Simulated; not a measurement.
**Phonon transport in SrO (Fm-3m)**

Wanted: κ(T), lifetimes and mean free paths for SrO.

What experiment has found for this phase:
- thermal conductivity 12 W/m/K near room temperature (given in “Combining the AFLOW GIBBS and Elastic Libraries to efficiently and robustly screen thermo-mechanical properties of solids”, 2017, arXiv:1611.05714)
- thermal conductivity 12 W/m/K near room temperature (given in “Predicting the lattice thermal conductivity of solids by solving the Boltzmann transport equation: AFLOW - AAPL an automated, accurate and efficient framework”, 2017, arXiv:1611.05481)

Method: DFT LDA, scalar-relativistic, plane waves, PAW; PAW set soft_1.

The database entry behind the starting cell differs from later determinations by our own check (about 0.5 % short), so it need not match the best structure at ambient conditions.

### Step 1. Starting point

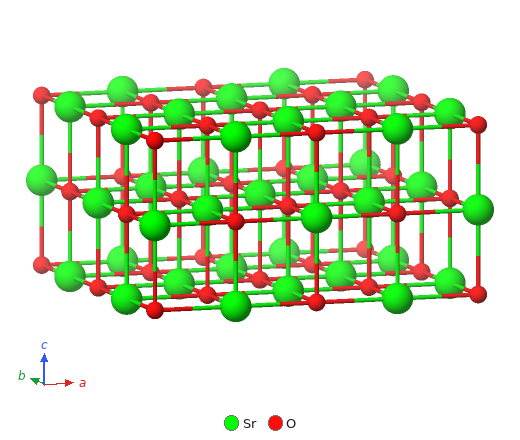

Start, viewed slightly off an axis; strontium green, oxygen red. 2×2×1 cells are drawn. This picture shows the conventional cell, with its axes. Some periodic images of atoms are drawn too.

Structure file:

```cif
data_structure
_symmetry_space_group_name_H-M 'Fm-3m'
_symmetry_Int_Tables_number 225
_cell_length_a 5.1326
_cell_length_b 5.1326
_cell_length_c 5.1326
_cell_angle_alpha 90.000
_cell_angle_beta 90.000
_cell_angle_gamma 90.000
_cell_volume 135.21
loop_
_atom_site_label
_atom_site_type_symbol
_atom_site_symmetry_multiplicity
_atom_site_Wyckoff_symbol
_atom_site_fract_x
_atom_site_fract_y
_atom_site_fract_z
_atom_site_occupancy
Sr1 Sr 4 b 0.50000 0.00000 0.00000 1
O1 O 4 a 0.00000 0.00000 0.00000 1
```

### Step 2. A first coarse run

Before spending time, one coarse run tells the gap and the pressure of the starting cell.

File input.yaml:

```yaml
crystal:
  lattice:
    - [0.0, 2.5663, 2.5663]
    - [2.5663, 0.0, 2.5663]
    - [2.5663, 2.5663, 0.0]
  atoms:
    - { symbol: Sr, position: [0.5, 0.5, 0.5] }
    - { symbol: O, position: [0.0, 0.0, 0.0] }
kpoints:
  mp_grid: { grid: [6, 6, 6] }
hamiltonian:
  xc: lda
  pseudopotentials: { kind: paw, paw: { folder: soft_1 }, xc_functional: pbe }
scf:
  occupations: { method: gaussian, width: 0.1 }
  lower_state_search: "off"
output:
  forces: true
  stress: true
  eigenvalues: true
```

The run is started by

```bash
> dft run input.yaml --threads 18 --pin off --max-ram 92160MiB --backend cuda --events-out ev --progress --plain --runs-dir out --max-vram 78GiB
```

Numbers of over 12 decimals in the logs are rounded to 6 here.

Log:

```text
Engine: dft, aarch64-unknown-linux-gnu
Pseudopotentials: kind: paw
Pseudopotential: Sr, paw, valence charge 10, recommended cutoff 420 eV (normal), soft_1/Sr.paw
Pseudopotential: O, paw, valence charge 6, recommended cutoff 420 eV (normal), soft_1/O.paw
Functional definition: SPW92
  exchange = slater_x
  correlation = pw_c
device memory: the entry about to start is reckoned to put 0.6 GiB on a device that reports 177.9 GiB free (of which the cap on the GPU budget leaves the run 78.0 GiB)
GPU FFT provider: cuFFT
GPU libraries: cuBLAS 13.8.1, cuFFT 12.4.0, cuSOLVER 12.3.2
GPU matrix products: emulated (plane waves: as basis.precision tells), large ones in fixed point in workspaces of 1.00 GiB
Crystal: 2 atoms, lattice volume = 33.803 Å³
Basis set: ecut = 420 eV, 645 PW (Γ)
Bands: 12, of which v1, the nominal top of the filled ones, is band 8 counted from 1 (7 counted from 0)
Symmetry: 48 space group operations
Space group: Fm-3m (ITA 225), of the structure as read, at distance tolerance 3.2e-5 Å
k-points: 16 of 216
Non-local potential: Sr, projectors of the file, l = 0: 3, l = 1: 2, l = 2: 2
Non-local potential: O, projectors of the file, l = 0: 2, l = 1: 2, l = 2: 1
PAW form: soft (Blöchl's): semilocal exchange-correlation on the pseudo side does not see the compensation charge
PAW frozen core: Sr, regenerated for the run's functional, and the local potential with it (the file was generated under x = pbe(κ = 0.804, μ = 0.219515), c = pbe(β = 0.066725))
PAW frozen core: O, regenerated for the run's functional, and the local potential with it (the file was generated under x = pbe(κ = 0.804, μ = 0.219515), c = pbe(β = 0.066725))
PAW one-centre angular grid: Sr, 110 points (default); XC on 64 Gauss nodes
PAW one-centre angular grid: O, 110 points (default); XC on 64 Gauss nodes
Initial density: superposition of atomic densities (chi_scale 0.1, normalization cell, long waves kept (reshape's long-wave potential 0.00 eV rms))
Initial wavefunctions: pseudopotential atomic-orbital guess
GPU buffer pool allocated for 15625 grid points (all kernels)
GPU transforms: local potential and band sums: pruned to the plane-wave sphere, on 25×25×25
Functional: x = slater, c = lda
SCF iter   1: F=—  HF=-4003.435312 eV  |F-HF|=—  |Δ(HF+E_count)|=         —  Δρ=9.94e-2  dr2=2.85e0  ethr=3.10e-3  ⟨swp⟩=8.1  Hψ=1462  notcnv=0
preconditioner: auto → none  [insulator: Δε(μ)=1.840 eV  Ē_g=15.828 eV  σ=0.100 eV  W_gap=1.00  n_scr=8 (ndim 8)  ℏωp=23.9 eV  f_vac=0.000  D(μ)=0.00/eV (n_scr^D=0)  ε∞_Penn≈3.3]
SCF iter   2: F=—  HF=-4002.817838 eV  |F-HF|=—  |Δ(HF+E_count)|=   6.17e-1  Δρ=1.50e-2  dr2=6.31e-2  ethr=3.10e-3  ⟨swp⟩=2.8  Hψ=502  notcnv=0
SCF iter   3: F=—  HF=-4002.828153 eV  |F-HF|=—  |Δ(HF+E_count)|=   1.03e-2  Δρ=6.22e-3  dr2=1.10e-2  ethr=3.94e-4  ⟨swp⟩=2.9  Hψ=329  notcnv=0
SCF iter   4: F=—  HF=-4002.832180 eV  |F-HF|=—  |Δ(HF+E_count)|=   4.03e-3  Δρ=9.36e-4  dr2=3.67e-4  ethr=6.89e-5  ⟨swp⟩=1.0  Hψ=192  notcnv=0
SCF iter   5: F=—  HF=-4002.832200 eV  |F-HF|=—  |Δ(HF+E_count)|=   1.99e-5  Δρ=1.47e-4  dr2=8.53e-6  ethr=2.30e-6  ⟨swp⟩=2.6  Hψ=312  notcnv=0
SCF iter   6: F=—  HF=-4002.832121 eV  |F-HF|=—  |Δ(HF+E_count)|=   7.90e-5  Δρ=4.60e-5  dr2=6.06e-7  ethr=5.33e-8  ⟨swp⟩=2.2  Hψ=273  notcnv=0
SCF iter   7: F=-4002.832121 eV  HF=-4002.832121 eV  |F-HF|=1.68e-8  |Δ(HF+E_count)|=   2.90e-7  Δρ=6.92e-6  dr2=2.05e-8  ethr=6.25e-10  ⟨swp⟩=7.0  Hψ=1103  notcnv=0
SCF 1 converged in 7 iterations: F = -4002.832121 eV  dr2 = 2.05e-8
  greatest PAW one-centre occupation: 0.986 electrons in one spin orbital (limit 2), on the Sr atom at site 0 (counted from 0), in its partial waves of l = 0
SCF converged after 7 iterations
Free energy (F): -4002.832121 eV
Harris-Foulkes:  -4002.832121 eV  (|F-HF|=1.68e-8)
Internal energy: -4002.832121 eV  (E = F + TS)
E sigma→0 (E₀):  -4002.832121 eV
Fermi energy:    9.180083 eV
--- Per-component energies (eV) ---
  E_band       = -61.066319
  E_kinetic    = 402.749610
  E_local      = -881.091723  (includes V_loc(G=0)·N_el)
  E_nonlocal   = 291.560215
  E_hartree    = 231.351956
  E_xc         = -245.905997
  E_vxc        = -248.600937  (∫ρ·V_xc dr)
  E_paw        = -2743.770781  (= ΣΔE_a)
  E_vpaw       = -88.389207  (= ΣTr[D̂ρ^β])
  E_aug_tail   = 0.000763  (compensation charges beyond the density's cutoff)
  E_ewald      = -1058.117221
  E_core_change = 0.391056  (= ΣΔE_core)
  E_smearing   = -0.000000  (= −TS)
  E_closure    = 0.000000  (closes the sum)
  Σ components = -4002.832121   (vs F -4002.832121, Δ=0.00e0)
--- Forces (eV/Å), atoms counted from 1 ---
  atom   1  Sr     0.00000000     0.00000000     0.00000000
  atom   2  O     -0.00000000    -0.00000000    -0.00000000
  max |Σ_I F_I| component: 3.79e-24 eV/Å
--- Stress (GPa, compression-positive) ---
       -3.811678       0.000000       0.000000
        0.000000      -3.811678      -0.000000
       -0.000000      -0.000000      -3.811678
  P = ⅓ Tr σ = -3.8117 GPa (-38.117 kbar)
--- Band table (eV; the first three rows and the last of 16) ---
  k-point 0: bands = [... 4 lower, -6.1246, 7.6029, 7.6029, 7.6029, 11.4511, 13.7820, 13.7820, 13.7820]
  k-point 1: bands = [... 4 lower, -5.6043, 6.8544, 7.2731, 7.2731, 12.6226, 13.5475, 14.3225, 14.3225]
  k-point 2: bands = [... 4 lower, -5.0535, 5.8028, 6.7089, 6.7089, 13.7279, 14.7502, 15.6463, 15.6463]
  k-point 15: bands = [... 4 lower, -5.6824, 6.7101, 7.1723, 7.2817, 12.1566, 15.1148, 16.1337, 18.7275]
```

Elapsed: 0.75 s, on 1 × NVIDIA GB200 with 18 threads of Arm Neoverse V2, shared host; peak memory 0.97 GiB.

The column dr2 measures how far the density is from self-consistency, as an energy; F and HF (Harris–Foulkes) agree once it is small.

A gap read on the k-mesh alone can miss the band edges.

This step gave:

| Property | Result |
| --- | --- |
| pressure | -3.812 GPa |
| gap on the k-mesh | 3.154 eV |
| volume per atom | 16.90 Å³/atom |

The start is under -3.8 GPa at this level and looks like an insulator or semiconductor on this mesh.

### Step 3. Relaxation

The vibrations must be taken about the equilibrium of this functional, not about the starting cell, so the structure is relaxed.

input.yaml, the sections that differ from step 2:

```yaml
kpoints:
  mp_grid: { grid: [8, 8, 8] }
scf:
  occupations: { method: gaussian, width: 0.02 }
  lower_state_search: "off"
relax:
  adjacent_minimum: "off"
  f_tol: 0.005
  max_steps: 80
  cell: { stress_tol: 0.05 }
# crystal, hamiltonian, output: as in step 2
```

Log:

```text
[...]
Crystal: 2 atoms, lattice volume = 33.803 Å³
Basis set: ecut = 420 eV, 645 PW (Γ)
Bands: 12, of which v1, the nominal top of the filled ones, is band 8 counted from 1 (7 counted from 0)
Symmetry: 48 space group operations
[...]
k-points: 29 of 512
[...]
SCF iter   1: F=—  HF=-4003.436444 eV  |F-HF|=—  |Δ(HF+E_count)|=         —  Δρ=9.95e-2  dr2=2.85e0  ethr=3.10e-3  ⟨swp⟩=9.3  Hψ=2776  notcnv=0
[...]
SCF iter   2: F=—  HF=-4002.818073 eV  |F-HF|=—  |Δ(HF+E_count)|=   6.18e-1  Δρ=1.51e-2  dr2=6.34e-2  ethr=3.10e-3  ⟨swp⟩=2.7  Hψ=915  notcnv=0
[...]
SCF iter   7: F=-4002.832283 eV  HF=-4002.832283 eV  |F-HF|=2.27e-8  |Δ(HF+E_count)|=   3.03e-7  Δρ=7.85e-6  dr2=2.75e-8  ethr=6.25e-10  ⟨swp⟩=6.3  Hψ=2176  notcnv=0
SCF 1 converged in 7 iterations: F = -4002.832283 eV  dr2 = 2.75e-8
[...]
relax step   1: F+E_penalty+E_count = -4002.83228254 eV  Δ(F+E_penalty+E_count) = +0.000e0 eV  max|allowed force component| = 1.304e-24 eV/Å  Δτ_max = 0.0000 Å  P = -3.812 GPa  Ω = 33.803 Å³  (7 SCF iters, dr2 threshold 1.00e-7 eV, accepted)
[...]
Crystal: 2 atoms, lattice volume = 31.205 Å³
Basis set: ecut = 420 eV, 609 PW (Γ)
[...]
iter 1 solved again at ethr=2.09e-5 eV; its pass at ethr=3.10e-3 eV (dr2=3.35e-3 eV) is discarded
[...]
SCF iter   2: F=—  HF=-4002.834876 eV  |F-HF|=—  |Δ(HF+E_count)|=   5.84e-4  Δρ=1.34e-3  dr2=3.76e-4  ethr=2.09e-5  ⟨swp⟩=2.1  Hψ=549  notcnv=0
[...]
SCF iter   6: F=-4002.834867 eV  HF=-4002.834867 eV  |F-HF|=3.64e-12  |Δ(HF+E_count)|=   1.42e-9  Δρ=4.91e-7  dr2=2.87e-11  ethr=1.36e-11  ⟨swp⟩=2.3  Hψ=1451  notcnv=0
SCF 2 converged in 6 iterations: F = -4002.834867 eV  dr2 = 2.87e-11
[...]
relax step   2: F+E_penalty+E_count = -4002.83486696 eV  Δ(F+E_penalty+E_count) = -2.584e-3 eV  max|allowed force component| = 2.251e-25 eV/Å  Δτ_max = 0.0000 Å  P = +4.768 GPa  Ω = 31.205 Å³  energy of the carried Pulay correction = +5.456e-3 eV  (6 SCF iters, dr2 threshold 2.00e-7 eV, rejected (line search))
[...]
SCF 3 converged in 6 iterations: F = -4002.850571 eV  dr2 = 3.89e-12
relax step   3: F+E_penalty+E_count = -4002.85057104 eV  Δ(F+E_penalty+E_count) = -1.829e-2 eV  max|allowed force component| = 2.726e-27 eV/Å  Δτ_max = 0.0000 Å  P = -0.276 GPa  Ω = 32.597 Å³  energy of the carried Pulay correction = +2.479e-3 eV  (6 SCF iters, accepted)
[...]
relax step   4: F+E_penalty+E_count = -4002.85083355 eV  Δ(F+E_penalty+E_count) = -2.625e-4 eV  max|allowed force component| = 3.533e-25 eV/Å  Δτ_max = 0.0000 Å  P = +0.018 GPa  Ω = 32.507 Å³  energy of the carried Pulay correction = +2.669e-3 eV  (6 SCF iters, dr2 threshold 1.90e-7 eV, accepted)
[...]
relax step   5: F+E_penalty+E_count = -4002.84856541 eV  Δ(F+E_penalty+E_count) = +2.268e-3 eV  max|allowed force component| = 1.073e-27 eV/Å  Δτ_max = 0.0000 Å  P = -0.094 GPa  Ω = 32.507 Å³  stress off target by 9.42e-2 GPa  SCF on the basis re-selected at this cell (its energy is not comparable with the rows above)  (6 SCF iters)
[...]
relax step   6: F+E_penalty+E_count = -4002.84863402 eV  Δ(F+E_penalty+E_count) = -6.860e-5 eV  max|allowed force component| = 7.916e-26 eV/Å  Δτ_max = 0.0000 Å  P = -0.002 GPa  Ω = 32.479 Å³  energy of the carried Pulay correction = +6.011e-5 eV  (7 SCF iters, dr2 threshold 2.22e-8 eV, accepted)
[...]
SCF iter   1: F=—  HF=-4002.848646 eV  |F-HF|=—  |Δ(HF+E_count)|=         —  Δρ=6.78e-7  dr2=1.43e-10  ethr=1.07e-7  ⟨swp⟩=4.2  Hψ=4081  notcnv=0
eigensolver tolerance schedule: the retry pair's looser diagonalisation over-reported the residual by 119545.24 of it (diagonalisation noise at an unbounded share of the residual, at the tolerance the schedule requests for it); recorded, not acted on — ethr = c·dr2/N_el stays at c = 1.0e-1
SCF iter   2: F=—  HF=-4002.848634 eV  |F-HF|=—  |Δ(HF+E_count)|=   1.21e-5  Δρ=5.50e-7  dr2=1.09e-10  ethr=1.00e-12  ⟨swp⟩=4.2  Hψ=1017  notcnv=0
[...]
SCF iter   8: F=-4002.848634 eV  HF=-4002.848634 eV  |F-HF|=4.55e-12  |Δ(HF+E_count)|=  9.09e-13  Δρ=2.68e-8  dr2=2.21e-13  ethr=1.00e-12  ⟨swp⟩=4.6  Hψ=1655  notcnv=0
SCF 7 converged in 8 iterations: F = -4002.848634 eV  dr2 = 2.21e-13
relax step   7: F+E_penalty+E_count = -4002.84863402 eV  Δ(F+E_penalty+E_count) = +4.093e-12 eV  max|allowed force component| = 6.153e-29 eV/Å  Δτ_max = 0.0000 Å  P = -0.003 GPa  Ω = 32.479 Å³  stress off target by 3.46e-3 GPa  SCF on the basis re-selected at this cell (its energy is not comparable with the rows above)  (8 SCF iters)
basis re-selected at this cell: Δ(F+E_penalty+E_count) = +4.093e-12 eV, ΔP = -0.001 GPa vs the last step (what re-selecting the basis moved, of the pressure what is left beyond the Pulay correction that the steps carried, after the strain that the cell walked since its last selection, with what the two solves' SCF thresholds leave and, on support functions, any second-order correction that the steps lacked; it is no  [...]
SCF converged after 8 iterations
Free energy (F): -4002.848634 eV
[...]
Internal energy: -4002.848634 eV  (E = F + TS)
E sigma→0 (E₀):  -4002.848634 eV
Fermi energy:    9.617692 eV
[...]
--- Stress (GPa, compression-positive) ---
       -0.003464      -0.000000      -0.000000
       -0.000000      -0.003464      -0.000000
        0.000000      -0.000000      -0.003464
  P = ⅓ Tr σ = -0.0035 GPa (-0.035 kbar)
--- Band table (eV; the first three rows and the last of 29) ---
  k-point 0: bands = [... 4 lower, -5.4913, 8.0558, 8.0558, 8.0558, 12.1970, 14.3207, 14.3207, 14.3207]
  k-point 1: bands = [... 4 lower, -5.1496, 7.5756, 7.8423, 7.8423, 12.9221, 14.1431, 14.6439, 14.6439]
  k-point 2: bands = [... 4 lower, -4.6550, 6.6998, 7.3848, 7.3848, 14.0888, 14.4847, 15.5277, 15.5277]
  k-point 28: bands = [... 4 lower, -4.8650, 6.8544, 7.6885, 7.6885, 14.1022, 14.1022, 17.0724, 19.6717]
--- Relaxed structure (5 steps of the walk, 4 accepted, 2 SCFs on fresh bases) ---
  F+E_penalty+E_count = -4002.84863402 eV   max|allowed force component| = 6.153e-29 eV/Å   (the final SCF, on the basis selected at the relaxed cell)
  cell:  # Å, volume = 32.4785 Å³
    - [0, 2.532341, 2.532341]
    - [2.532341, 0, 2.532341]
    - [2.532341, 2.532341, 0]
  atoms:
    - { symbol: Sr, position: [0.500000, 0.500000, 0.500000] }
    - { symbol: O, position: [0, 0, 0] }
```

The job ended after 3.4 s (1 × NVIDIA GB200 with 18 threads; peak memory 0.97 GiB).

Step by step:

| step | energy less that of the first step (eV) | largest force component (eV/Å) | pressure (GPa) | volume (Å³) |
| --- | --- | --- | --- | --- |
| 1 | 0.0000 | 0.0000 | -3.81 | 33.80 |
| 2 | -0.0026 | 0.0000 | 4.77 | 31.21 |
| 3 | -0.0183 | 0.0000 | -0.28 | 32.60 |
| 4 | -0.0186 | 0.0000 | 0.02 | 32.51 |
| 5 | -0.0163 | 0.0000 | -0.09 | 32.51 |
| 6 | -0.0164 | 0.0000 | 0.00 | 32.48 |
| 7* | -0.0164 | 0.0000 | 0.00 | 32.48 |

Relaxation steps marked * repeat the geometry before them on a plane-wave basis chosen anew for their cell, so energy and pressure can jump there. The log counts 2 steps on a newly chosen plane-wave basis, not all of them marked here; energy and pressure can jump at such steps. Relaxation step 2 was tried and not accepted.

Forces are held to the 48 operations that the run works with; a distortion that breaks them can't arise in this run.

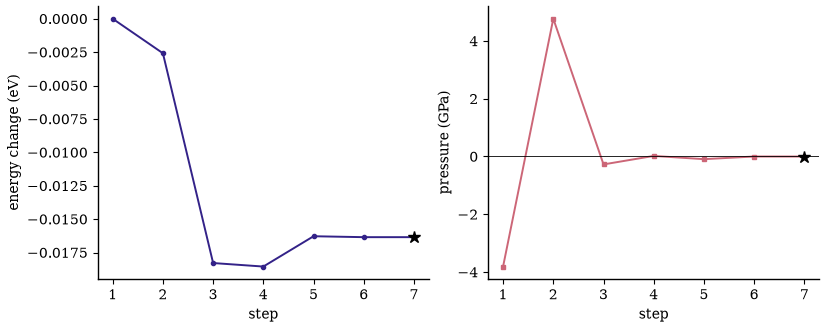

Energy and pressure along the relaxation. Stars mark steps on a basis chosen anew.

```csv
"conventional cell, symmetrised",before,after,change
a (Å),5.133,5.065,-1.3 %
b (Å),5.133,5.065,-1.3 %
c (Å),5.133,5.065,-1.3 %
volume (Å³/atom),16.90,16.24,-3.9 %
```

Final coordinates:

```cif
data_structure
_symmetry_space_group_name_H-M 'P 1'
_symmetry_Int_Tables_number 1
_cell_length_a 3.5813
_cell_length_b 3.5813
_cell_length_c 3.5813
_cell_angle_alpha 60.000
_cell_angle_beta 60.000
_cell_angle_gamma 60.000
_cell_volume 32.48
loop_
_atom_site_label
_atom_site_type_symbol
_atom_site_fract_x
_atom_site_fract_y
_atom_site_fract_z
_atom_site_occupancy
Sr1 Sr 0.50000 0.50000 0.50000 1
O2 O 0.00000 0.00000 0.00000 1
```

Numbers from this step:

| Quantity | Value |
| --- | --- |
| pressure | -0.003464 GPa |
| gap on the k-mesh | 3.124 eV |
| volume per atom | 16.24 Å³/atom |

The relaxation ends with a pressure of 0.00 GPa.

### Step 4. Tight relaxation

The relaxation is repeated with tighter thresholds on force and stress, since phonons are sensitive to what is left; a change of mesh or smearing in the input moves the cell too.

input.yaml, the sections that differ from step 3:

```yaml
crystal:
  lattice:
    - [0.0, 2.532341022, 2.532341022]
    - [2.532341022, 0.0, 2.532341022]
    - [2.532341022, 2.532341022, 0.0]
  atoms:
    - { symbol: Sr, position: [0.5, 0.5, 0.5] }
    - { symbol: O, position: [0.0, 0.0, 0.0] }
scf:
  occupations: { method: fixed }
  lower_state_search: "off"
relax:
  adjacent_minimum: "off"
  f_tol: 0.001
  max_steps: 60
  cell: { stress_tol: 0.01 }
# kpoints, hamiltonian, output: as in step 3
```

Log:

```text
[...]
GPU FFT provider: cuFFT
GPU libraries: cuBLAS 13.8.1, cuFFT 12.4.0, cuSOLVER 12.3.2
[...]
Crystal: 2 atoms, lattice volume = 32.479 Å³
Basis set: ecut = 420 eV, 609 PW (Γ)
Bands: 12, of which v1, the nominal top of the filled ones, is band 8 counted from 1 (7 counted from 0)
Symmetry: 48 space group operations
[...]
k-points: 29 of 512
[...]
k-point 28: bands = [... 4 lower, -4.8650, 6.8544, 7.6885, 7.6885, 14.1022, 14.1022, 17.0724, 19.6717]
--- Relaxed structure (1 steps of the walk, 1 accepted, 1 SCFs on fresh bases) ---
[...]
cell:  # Å, volume = 32.4785 Å³
    - [0.0, 2.532341022, 2.532341022]
    - [2.532341022, 0.0, 2.532341022]
    - [2.532341022, 2.532341022, 0.0]
  atoms:
    - { symbol: Sr, position: [0.500000, 0.500000, 0.500000] }
    - { symbol: O, position: [0.0, 0.0, 0.0] }
[key lines of the parts left out:]
SCF converged after 6 iterations
Free energy (F): -4002.848634 eV
Fermi energy:    8.055801 eV
P = ⅓ Tr σ = -0.0035 GPa (-0.035 kbar)
```

The job ended after 1.4 s (1 × NVIDIA GB200 with 18 threads; peak memory 1 GiB; 2.2 s of CPU time).

Little changed from the start: no atom moved by 0.005 Å and no cell edge by 0.1 %.

The residual pressure is -0.0035 GPa, small enough for phonons.

(Part 1 of 3 ends here.)

[Logs are printed without paths, hosts, clocks, repeated set-up lines and the standing remarks that a program may print on its own settings, such as how far it seeks lower states.]

[Hosts, paths, dates, database ids (printed as entryN), source tags and the programs' standing remarks are cut or masked in the printed files.]

[A step with changed settings may run another functional than the one named; its input shows which.]
